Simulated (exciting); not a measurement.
# The O K edge of MgO, electron and core hole interacting

MgO (space group P6₃/mmc, No. 194); a = 3.486 Å and c = 4.178 Å. The absorbing O atom has five Mg at 2.01 to 2.09 Å as nearest neighbours. The O K edge comes from the Bethe–Salpeter equation on LDA bands in exciting, an all-electron program, with 18 empty bands on 5 × 5 × 3 k-points and a Lorentzian half width of 0.45 eV. The curves differ in how much of the interaction between the excited electron and the core hole they keep.

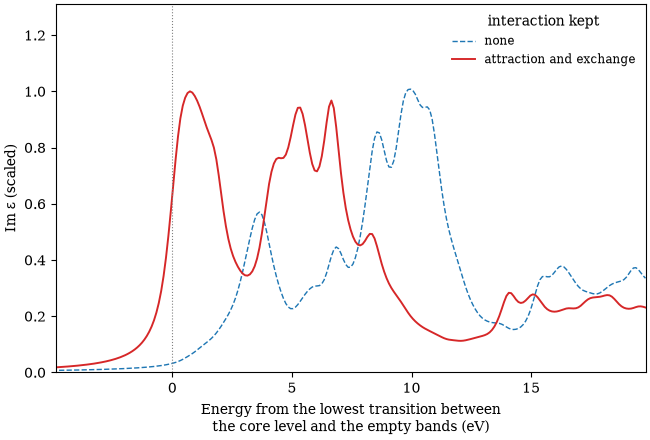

Of the absorption drawn, the part below 3 eV rises from 6 to 31 %: the attraction between the electron and the hole moves weight down. The first bright line lies 0.1 eV below the plot's zero, too little on such a mesh to tell whether the core hole binds the electron. On 75 k-points such energies aren't converged. Leaving out the exchange part of the interaction changes the curve by at most 8 % of its height. With 75 k-points the small features at higher energy aren't all real. The computed onset is no measured edge energy, so only energy differences are shown. MgO normally takes another structure (Fm3̄m).

Measured cost of this study's runs, whether or not they are used above (exciting, LDA, LAPW, MgO, 4 atoms), on shared hosts:

| run | k-mesh | empty bands | hardware | runs | wall time |
| --- | --- | --- | --- | --- | --- |
| SCF | 5×5×4 | – | 4 MPI ranks of Arm Neoverse V1 | 2 | 26 to 28 s each |
| core-level BSE | 5×5×3 | 18 | 4 MPI ranks of Arm Neoverse V1 | 1 | 8 min |
| independent-particle core spectrum, from stored matrix elements | 5×5×3 | 18 | 4 threads of Arm Neoverse V1 | 1 | 1.5 s |
| core-level BSE without exchange, from stored matrix elements | 5×5×3 | 18 | 4 threads of Arm Neoverse V1 | 1 | 12 s |

Each time is that of one step. Some steps read the files of earlier runs, which need not all be listed here.
